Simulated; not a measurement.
# Nb on the Al site in AlP: how the atoms around it move

Nb on the Al site in AlP, a crystal with space group F4̄3m: charge state −1, in a supercell of 54 atoms whose total spin moment was set to 1 μB. The atoms were relaxed with r²SCAN.

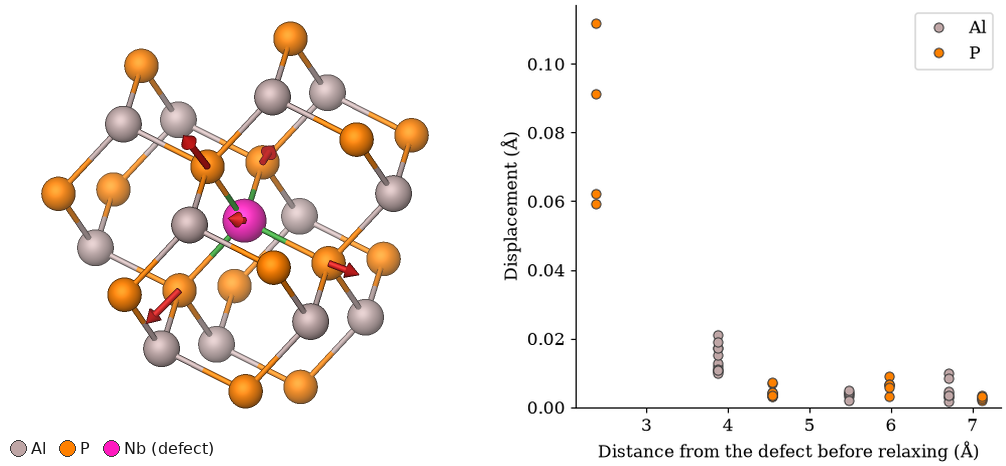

Left: the surroundings of the defect before relaxing, with arrows 13 times as long as the displacements. Right: how far each other atom moves.

The nearest neighbours of the Nb atom are four P. Their distance from it grows from 2.37 to 2.45 Å on average. The largest displacement of another atom is 0.11 Å; beyond 5.8 Å, half the shortest distance between a defect and its periodic image, no atom moves by more than 0.01 Å.

Run time: 12 min on 4 threads of Arm Neoverse V2, shared host (relaxation of atoms, r2SCAN, spin-polarised, NbAl26P27, 54 atoms, charge -1, k-mesh 2×2×2, cutoff 500 eV).
